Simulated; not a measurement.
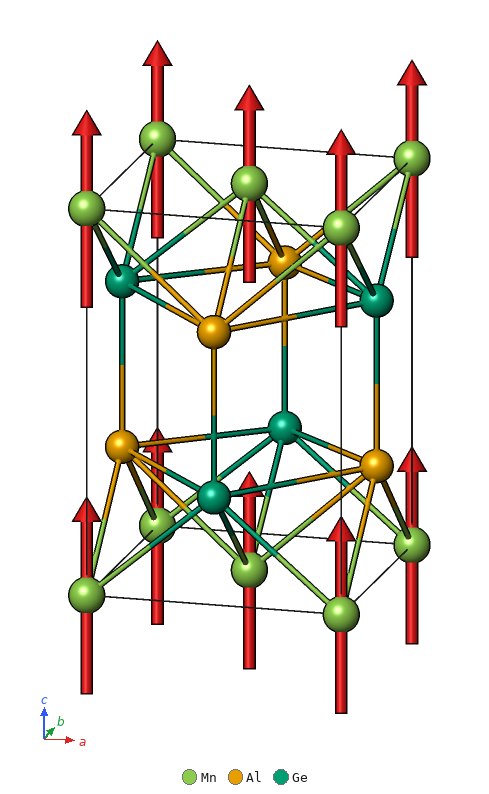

A ball-and-stick rendering, viewed slightly off an axis. The parallelepiped is the simulation cell. Arrows are the site magnetic moments above 0.25 μB; longer means larger, and red and blue are up and down (without spin-orbit coupling the axis itself is arbitrary).

This is the state reached for MnAlGe. Level of theory: DFT PBE, scalar-relativistic, plane waves, PAW. Settings were wavefunction cutoff 420 eV, the zone sampled with 9×9×6 points, Gaussian smearing of 0.1 eV, collinear spins.

Describe the spin arrangement.

Ferromagnetic (within this cell). Site moments: 2 Mn +1.9 μB. The net spin moment of the whole cell is 3.8 μB.

The cell started as a structure as deposited in the Crystallography Open Database. Earlier steps of the study may have refined or changed the cell and positions. It was the input of a calculation with the program.

Time and hardware: the PBE single point behind this (6 atoms in its input) took 48 s of wall time on one thread (processor not recorded). The program was a development build.
